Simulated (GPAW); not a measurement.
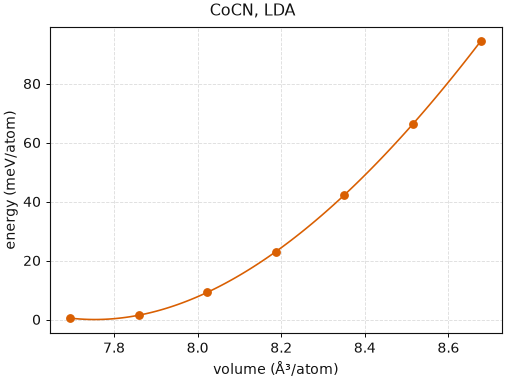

Plotted: energy against volume for CoCN, space group R3m (No. 160).

The given structure:
```xyz
3
Lattice="1.4020 0.8094 3.6070 -1.4020 0.8094 3.6070 0.0000 -1.6189 3.6070" Properties=species:S:1:pos:R:3 pbc="T T T"
Co    0.0000    0.0000    0.0271
N     0.0000    0.0000    6.0797
C     0.0000    0.0000    4.8141
```

How it was computed, with GPAW 26.7.0: PAW DFT in plane waves, on a grid or in atomic orbitals, collinear spins; energies at scaled volumes of the given cell, shape and fractions fixed, counted from the fit's minimum, third-order Birch-Murnaghan fit. Level: LDA, collinear spin.

```json
{"setting": "k mesh", "value": "7×7×7"}
{"setting": "occupations", "value": "Fermi–Dirac"}
{"setting": "smearing width", "value": "0.05 eV"}
{"setting": "potentials", "value": "GPAW PAW data sets (gpaw data 1.2.1)"}
{"setting": "wave cutoff", "value": "800 eV"}
{"setting": "program settings", "value": "basis pw"}
```

From this curve and the settings, what does the calculation give for the pressure at the same points?

The pressure falls from 1.63 GPa at volume 7.6955 Å³/atom to −30.51 GPa at 8.6779 Å³/atom, and changes sign near 7.73 Å³/atom.

```csv
volume (Å³/atom),pressure (GPa)
7.6955,1.63
7.8592,-5.34
8.0230,-11.58
8.1867,-17.14
8.3504,-22.12
8.5142,-26.55
8.6779,-30.51
```

Note: shape and atomic fractions are frozen while scaling, which makes layered, chain and framework solids too stiff.

Cost: the LDA equation of state behind this (3 atoms in its input) took 11 min of wall time on one thread of Arm Neoverse V2. The host was shared with other jobs, which can slow a run.
